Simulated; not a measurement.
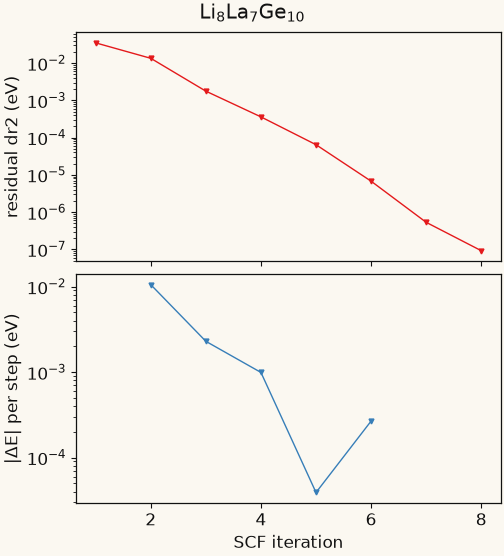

The plot shows the SCF iterations of a calculation: density residual dr2, step-to-step change of the Harris–Foulkes energy. Energy differences below 3 × 10⁻⁶ eV aren't drawn. The starting density is a sum of atomic densities corrected by a trained network.

Li$_{8}$La$_{7}$Ge$_{10}$ (25 atoms in the cell), run with an electronic-structure code.

```
crystal:
  lattice:
    - [3.4876, -17.0145, 0.0]
    - [3.4876, 17.0145, 0.0]
    - [0.0, 0.0, 4.5172]
  atoms:
    - { symbol: Li, position: [0.114, 0.2618, 0.5] }
    - { symbol: Li, position: [0.886, 0.7382, 0.5] }
    - { symbol: Li, position: [0.2618, 0.114, 0.5] }
    - { symbol: Li, position: [0.7382, 0.886, 0.5] }
    - { symbol: Li, position: [0.1682, 0.4562, 0.0] }
    - { symbol: Li, position: [0.8318, 0.5438, 0.0] }
    - { symbol: Li, position: [0.4562, 0.1682, 0.0] }
    - { symbol: Li, position: [0.5438, 0.8318, 0.0] }
    - { symbol: La, position: [0.839857, 0.160143, 0.5] }
    - { symbol: La, position: [0.160143, 0.839857, 0.5] }
    - { symbol: La, position: [0.721029, 0.278971, 0.5] }
    - { symbol: La, position: [0.278971, 0.721029, 0.5] }
    - { symbol: La, position: [0.558341, 0.441659, 0.0] }
    - { symbol: La, position: [0.441659, 0.558341, 0.0] }
    - { symbol: La, position: [0.0, 0.0, 0.0] }
    - { symbol: Ge, position: [0.96378, 0.3961, 0.0] }
    - { symbol: Ge, position: [0.03622, 0.6039, 0.0] }
    - { symbol: Ge, position: [0.3961, 0.96378, 0.0] }
    - { symbol: Ge, position: [0.6039, 0.03622, 0.0] }
    - { symbol: Ge, position: [0.62707, 0.37293, 0.5] }
    - { symbol: Ge, position: [0.37293, 0.62707, 0.5] }
    - { symbol: Ge, position: [0.90607, 0.09393, 0.0] }
    - { symbol: Ge, position: [0.09393, 0.90607, 0.0] }
    - { symbol: Ge, position: [0.31853, 0.31853, 0.5] }
    - { symbol: Ge, position: [0.68147, 0.68147, 0.5] }
  symmetry: { detect: false }
kpoints:
  mp_grid: { grid: [5, 5, 7] }
scf:
  occupations: { method: fermi_dirac, width: 0.05 }
  lower_state_search: light
hamiltonian:
  xc: pbe
  pseudopotentials: { kind: paw }
output:
  forces: true
  stress: true
  populations: true
  efg:
    quadrupole_moments_barn: { Li: -0.0401, La: 0.206, Ge: -0.196 }
    contact_densities: true
```

Run as:
```bash
dft run input.yaml --threads 2 --pin off --max-ram 5120MiB --backend cpu --events-out ev --progress --plain --runs-dir out
```

### Was self-consistency reached?

It did not finish: the time limit cut it off after 8 iterations. The residual is still falling at the last step (down to 9 × 10⁻⁸).

Cost: the run behind this (25 atoms in its input) was stopped at its time limit after 10 min of wall time on 2 threads of Arm Neoverse V2, with a peak memory of 4.3 GiB. The host was shared, so the time is rough. The program was a development build.
